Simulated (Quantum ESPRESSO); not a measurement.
# The Zn K edge of ZnCu

ZnCu, cubic, space group Pm3̄m (No. 221), a = 2.945 Å. Nearest to the absorbing atom are eight Cu at 2.55 Å and six Zn at 2.94 Å. Quantum ESPRESSO's XSpectra gave the spectrum, with PBE and dipole transitions into the empty bands. One of the 16 atoms of the repeated cell carries a core hole, and the excited electron sits in the lowest empty state. Each line is drawn as a Lorentzian of 0.83 eV half width that widens to 1.75 eV at 25 eV.

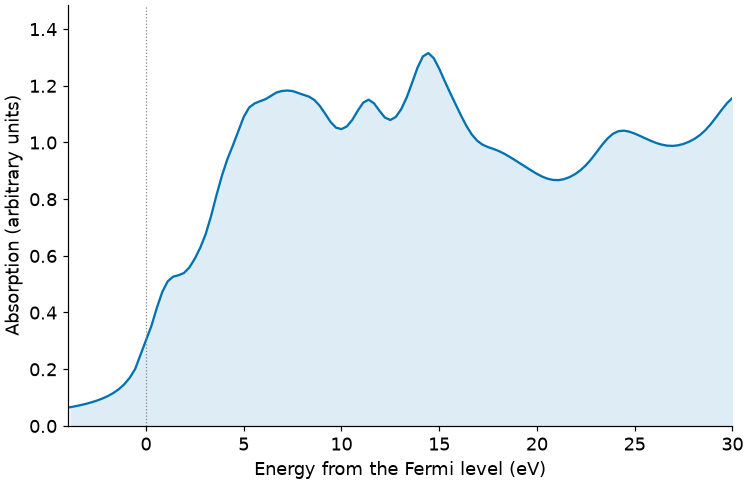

## Questions

1. At what energy does the curve first reach half of its greatest height?
2. At what energy does the absorption peak in the range shown?
3. Which states does this edge probe?

## Answers

1. At about 2.9 eV.
2. 14.4 eV above the Fermi level.
3. The dipole rule lets the 1s electron go into empty p states of the Zn atom alone.

With holes 5.9 Å apart the shape may not be converged with the size of the cell.

Values given without a source come from calculations.

Measured cost of the runs behind these results (PBE, ZnCu, cutoff 62 Ry), all on 4 MPI ranks of Arm Neoverse V2, shared host:

| program | run | atoms | k-mesh | core hole | wall time |
| --- | --- | --- | --- | --- | --- |
| Quantum ESPRESSO's pw.x | SCF | 2 | 9×9×9 | – | 4.7 s |
| Quantum ESPRESSO's pw.x | SCF | 16 | 5×5×5 | XCH | 2.3 min |
| Quantum ESPRESSO's xspectra.x | absorption spectrum | 16 | 4×4×4 | XCH | 95 s |

Each time is that of one step. Some steps read the files of earlier runs, which need not all be listed here.

[This study's Quantum ESPRESSO runs used version 7.5.]
